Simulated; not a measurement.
System: NbAs, space group I4_1md.

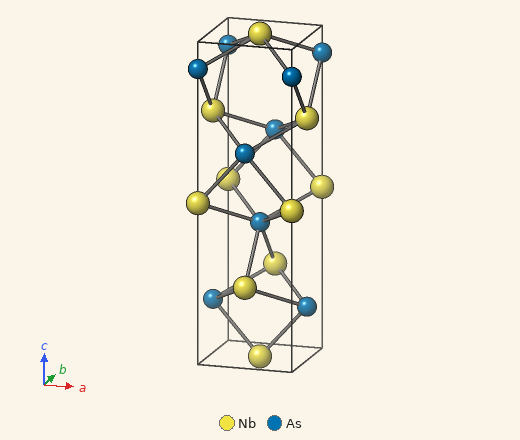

The structure (niobium yellow, arsenic blue). Some periodic images of atoms are drawn too.

```xyz
4
Lattice="-1.7259 1.7259 5.8400 1.7259 -1.7259 5.8400 1.7259 1.7259 -5.8400" Properties=species:S:1:pos:R:3 pbc="T T T"
Nb    0.0000    1.7259    0.0000
Nb    0.0000    0.0000    8.7600
As    0.0000    1.7259    4.8589
As    0.0000    0.0000    1.9389
```

Computed with an electronic-structure code: DFT, PBE, plane-wave PAW, default files, scalar-relativistic, ground state. Settings: cutoff 420 eV, 9×9×9 k-mesh, Fermi-Dirac occupations, smearing width 0.05 eV, k spacing 0.3 Å⁻¹, paw.

**Question.** Predict the electronic bands.

An even count of 56 valence electrons could fill 28 bands, but bands overlap in energy here, so the system is a metal. Of the bands kept, 1 crosses the Fermi level on this path.

The electronic bands at the labelled points (eV, zero at the Fermi level; # counts the bands kept):

```tsv
point	#7	#8	#9	#10	#11	#12	#13	#14
Γ	-2.04	-1.69	-1.40	-1.40	0.71	1.28	2.40	2.99
X	-2.82	-2.82	-0.60	-0.60	2.40	2.40	2.68	2.68
Y	-2.79	-2.79	-0.64	-0.64	2.28	2.28	2.69	2.69
S	-2.20	-2.11	-1.47	-0.17	0.17	1.43	2.00	2.43
Γ	-2.04	-1.69	-1.40	-1.40	0.71	1.28	2.40	2.99
Z	-2.53	-2.53	-0.53	-0.53	0.98	0.98	1.90	1.90
S1	-2.20	-2.11	-1.47	-0.17	0.17	1.43	2.00	2.43
N	-2.21	-1.89	-1.42	-0.07	0.04	1.15	2.12	2.27
P	-2.85	-2.85	-0.59	-0.59	2.41	2.41	2.63	2.63
Y1	-2.79	-2.79	-0.64	-0.64	2.28	2.28	2.69	2.69
Z	-2.53	-2.53	-0.53	-0.53	0.98	0.98	1.90	1.90
jump to X	-2.82	-2.82	-0.60	-0.60	2.40	2.40	2.68	2.68
P	-2.85	-2.85	-0.59	-0.59	2.41	2.41	2.63	2.63
```

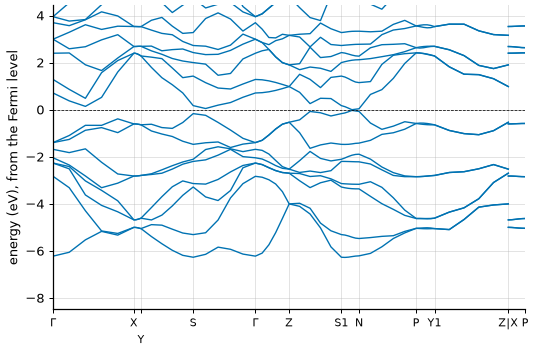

Electronic bands along the path.

Run time: 3.3 s on 4 threads of Intel Xeon 6975P-C (Granite Rapids), shared host (SCF and bands, PBE, NbAs, 4 atoms, k-mesh 9×9×9, cutoff 420 eV).

[Logs are printed without paths, hosts, clocks, repeated set-up lines and the standing remarks that a program may print on its own settings, such as how far it seeks lower states.]

[Hosts, paths, dates, database ids (printed as entryN), source tags and the programs' standing remarks are cut or masked in the printed files.]
